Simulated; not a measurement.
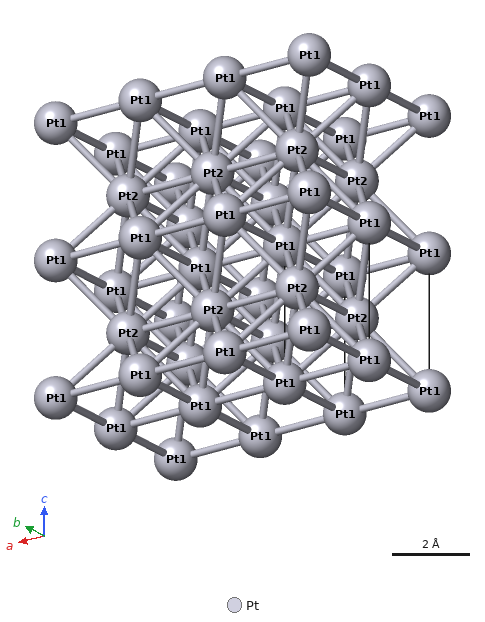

The structure (ball-and-stick view of the reduced cell, repeated 3 × 2 × 2, seen at an oblique angle; atoms are numbered from 1 in the order of the input). Near neighbours in the crystal (not all of them lie inside the picture): Pt has 12 Pt at 2.72 to 2.83 Å.

## Single-point calculation of Pt

System: Pt (2 atoms in the cell).
Method: DFT, PBE, plane waves, PAW, no spin polarisation.

The structure derives from a Materials Project entry. Figures and captions count atoms from 1; the log counts them from 0 in places.

The input:
```yaml
crystal:
  lattice:
    - [3.8482931264, 0.0, 0.0012156924]
    - [0.0, 3.8482933184, 0.0]
    - [-1.9234955371, 0.0, 2.0685215813]
  atoms:
    - { symbol: Pt, position: [0.0, 0.0, 0.0] }
    - { symbol: Pt, position: [0.5, 0.5, 0.0] }
basis:
  ecutwfc: 420
kpoints:
  mp_grid: { grid: [9, 9, 17] }
hamiltonian:
  xc: pbe
scf:
  occupations: { method: tetrahedron }
  initial_density: { chi_scale: 0.0 }
output:
  forces: true
  eigenvalues: true
  stress: true
```

Launched with:
```bash
dft run input.yaml --threads 4 --pin off --max-ram 8192MiB --backend cpu --events-out ev --progress --plain --runs-dir out
```

Output:
```
Warning: output.forces, output.stress, relax.cell or npt_langevin: where a Kohn–Sham band that disperses or a degenerate level is filled in part under the method tetrahedron, the forces or the stress that this run publishes need not agree with its energy (scf.occupations.method in the input reference, under Limitations); prefer a smearing scheme for the forces or the stress
Engine: dft, aarch64-unknown-linux-gnu
Pseudopotentials: kind: paw
Pseudopotential: Pt, paw, valence charge 18, recommended cutoff 420 eV (normal), Pt.paw
Functional definition: PBE
  parameter kappa = 0.804
  parameter beta = 0.06672455060314922
  exchange = pbe_x(kappa = kappa, mu = beta*pi^2/3)
  correlation = pbe_c(beta = beta)
Crystal: 2 atoms, lattice volume = 30.642 Å³
Basis set: ecut = 420 eV, 597 PW (Γ), exchange–correlation on 54×54×40 points (8 copies of the dense FFT grid, shifted against one another)
Bands: 22, of which v1, the nominal top of the filled ones, is band 18 counted from 1 (17 counted from 0)
Symmetry: 8 space group operations
Space group: C2/m (ITA 12), of the structure as read, at distance tolerance 3.1e-5 Å
k-points: 385 of 1377
Non-local potential: Pt, projectors of the file, l = 0: 3, l = 1: 2, l = 2: 2, l = 3: 1
PAW form: soft (Blöchl's): semilocal exchange-correlation on the pseudo side does not see the compensation charge
PAW one-centre angular grid: Pt, 590 points (default); XC on 64 Gauss nodes
Initial density: superposition of atomic densities (chi_scale 0, normalization cell)
Initial wavefunctions: pseudopotential atomic-orbital guess
Functional: x = pbe(κ = 0.804, μ = 0.2195149727645171), c = pbe(β = 0.06672455060314922)
SCF iter   1: F=—  HF=-25046.654265 eV  |F-HF|=—  |Δ(HF+E_count)|=         —  Δρ=8.65e-2  dr2=2.16e0  ethr=3.10e-3  ⟨swp⟩=4.7  Hψ=32431  notcnv=0
preconditioner: auto → Kerker (q_TF=auto, 2.803 Å⁻¹)  [metal: no gap  n_scr=14 (ndim 8)  ℏωp=30.0 eV  f_vac=0.000]
SCF iter   2: F=—  HF=-25046.102757 eV  |F-HF|=—  |Δ(HF+E_count)|=   5.52e-1  Δρ=4.05e-2  dr2=4.39e-1  ethr=3.10e-3  ⟨swp⟩=2.7  Hψ=16026  notcnv=0  defer=3
SCF iter   3: F=—  HF=-25045.980571 eV  |F-HF|=—  |Δ(HF+E_count)|=   1.22e-1  Δρ=8.36e-3  dr2=8.85e-3  ethr=1.22e-3  ⟨swp⟩=2.0  Hψ=13640  notcnv=0  defer=3
SCF iter   4: F=—  HF=-25045.983257 eV  |F-HF|=—  |Δ(HF+E_count)|=   2.69e-3  Δρ=1.05e-3  dr2=3.22e-4  ethr=2.46e-5  ⟨swp⟩=2.4  Hψ=13473  notcnv=0  defer=3
SCF iter   5: F=—  HF=-25045.983256 eV  |F-HF|=—  |Δ(HF+E_count)|=   8.07e-7  Δρ=3.00e-4  dr2=1.57e-5  ethr=8.94e-7  ⟨swp⟩=2.3  Hψ=14641  notcnv=0  defer=3
SCF iter   6: F=—  HF=-25045.983262 eV  |F-HF|=—  |Δ(HF+E_count)|=   6.21e-6  Δρ=5.29e-5  dr2=6.60e-7  ethr=4.36e-8  ⟨swp⟩=2.4  Hψ=13606  notcnv=0  defer=3
SCF iter   7: F=-25045.983262 eV  HF=-25045.983262 eV  |F-HF|=8.12e-9  |Δ(HF+E_count)|=   2.95e-7  Δρ=1.26e-5  dr2=3.85e-8  ethr=2.78e-10  ⟨swp⟩=4.0  Hψ=28041  notcnv=0
SCF 1 converged in 7 iterations: F = -25045.983262 eV  dr2 = 3.85e-8
  greatest PAW one-centre occupation: 1.000 electrons in one spin orbital (limit 2), on the Pt atom at site 1 (counted from 0), in its partial waves of l = 0
```

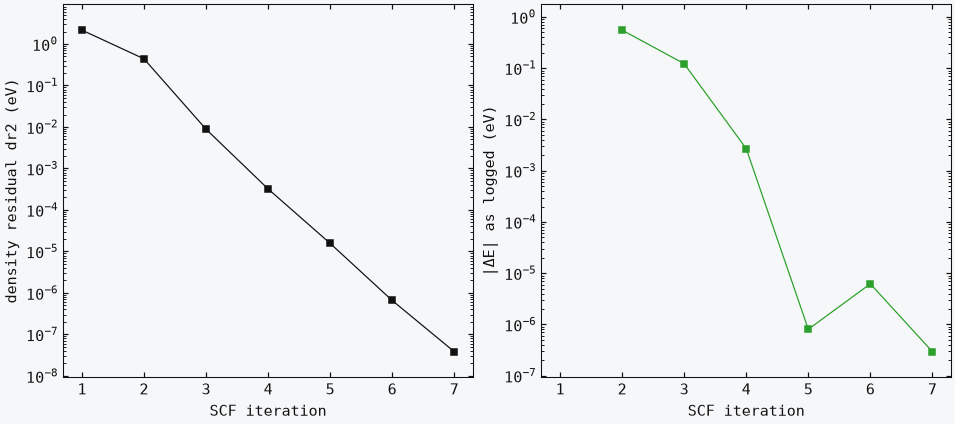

Convergence of the self-consistent field: density residual dr2 and size of the energy change against the SCF iteration. The residual falls at every step.

```
SCF converged after 7 iterations
Stability not checked: this state was not tested for a lower state beside it, because cold or Methfessel-Paxton smearing, or corrected tetrahedra, fill the levels in a way that the test cannot read (fill_not_monotonic; see scf.lower_state_search)
Free energy (F): -25045.983262 eV
Harris-Foulkes:  -25045.983262 eV  (|F-HF|=8.12e-9)
Internal energy: -25045.982945 eV  (E = F + TS)
E sigma→0 (E₀):  -25045.983262 eV
Entropy (-TS):   -0.000317 eV (-0.159 meV/atom)
Fermi energy:    22.888355 eV
--- Per-component energies (eV) ---
  E_band       = -271.215633
  E_kinetic    = 1275.858989
  E_local      = -2965.921877  (includes V_loc(G=0)·N_el)
  E_nonlocal   = 399.700796
  E_hartree    = 1101.070789
  E_xc         = -523.875561
  E_vxc        = -606.117391  (∫ρ·V_xc dr)
  E_paw        = -18907.986491  (= ΣΔE_a)
  E_vpaw       = -576.870822  (= ΣTr[D̂ρ^β])
  E_aug_tail   = 0.000400  (compensation charges beyond the density's cutoff)
  E_ewald      = -5424.829990
  E_smearing   = -0.000317  (= −TS)
  E_closure    = 0.000000  (closes the sum)
  Σ components = -25045.983262   (vs F -25045.983262, Δ=0.00e0)
--- Forces (eV/Å), atoms counted from 1 ---
  atom   1  Pt     0.00000000    -0.00000000    -0.00000000
  atom   2  Pt    -0.00000000     0.00000000     0.00000000
  max |Σ_I F_I| component: 1.58e-29 eV/Å
--- Stress (GPa, compression-positive) ---
        9.281507      -0.000000      -0.073571
       -0.000000       8.802203      -0.000000
       -0.073570      -0.000000       0.248149
  P = ⅓ Tr σ = 6.1106 GPa (61.106 kbar)
--- Band table (eV; the first three rows and the last of 385) ---
  k-point 0: bands = ["-75.5194", "-75.4734", "-29.9617", "-29.7559", "-29.6754", "-29.5338", "-29.5201", "-29.5174", "12.8629", "16.0298", "16.4883", "18.6605", "19.5325", "19.5356", "20.7804", "21.8058", "22.8372", "23.0188", "23.7922", "25.1989", "32.3018", "33.6593"]
  k-point 1: bands = ["-75.5182", "-75.4734", "-29.9549", "-29.7629", "-29.6756", "-29.5477", "-29.5246", "-29.5219", "13.0293", "16.1435", "16.6039", "18.5674", "19.6239", "19.6270", "20.6564", "21.8426", "22.2436", "22.6148", "23.7925", "26.0594", "31.8615", "33.9258"]
  k-point 2: bands = ["-75.5150", "-75.4734", "-29.9354", "-29.7827", "-29.6762", "-29.5872", "-29.5373", "-29.5347", "13.5138", "16.4583", "16.9481", "18.3099", "19.8942", "19.8973", "20.3245", "20.9964", "21.9493", "22.0342", "23.7930", "27.5522", "31.2787", "33.4011"]
  k-point 384: bands = ["-75.4899", "-75.4875", "-29.9576", "-29.9432", "-29.6363", "-29.6200", "-29.5676", "-29.5540", "15.8515", "16.0532", "18.7171", "18.8096", "19.6823", "19.7080", "20.7470", "20.7701", "22.3483", "22.6893", "23.4628", "24.4594", "29.3148", "30.4699"]
```

Key numbers:

```json
{"quantity": "outcome", "value": "converged"}
{"quantity": "space group (tolerance 0.01 Å)", "value": "I4/mmm (139)"}
{"quantity": "electrons treated", "value": "36"}
{"quantity": "free energy", "value": "−25045.9833 eV"}
{"quantity": "Fermi energy", "value": "22.888 eV"}
{"quantity": "gap on the k-point mesh", "value": "none (metallic)"}
{"quantity": "pressure", "value": "6.11 GPa"}
{"quantity": "largest force (length of the vector)", "value": "under 0.001 eV/Å"}
{"quantity": "hardware", "value": "4 threads of Arm Neoverse V1, 24 GiB of memory available, shared host"}
{"quantity": "wall time", "value": "3.5 s (CPU time 13 s)"}
{"quantity": "peak memory", "value": "0.46 GiB"}
```

Settings chosen away from the usual ones: scf.initial_density.chi_scale set to 0.0; scf.occupations.width removed; scf.occupations.method set to tetrahedron (from gaussian). The program warns: forces and stress from tetrahedron occupations may miss the slope of the energy. Spin–orbit coupling is left out, which matters for Pt.
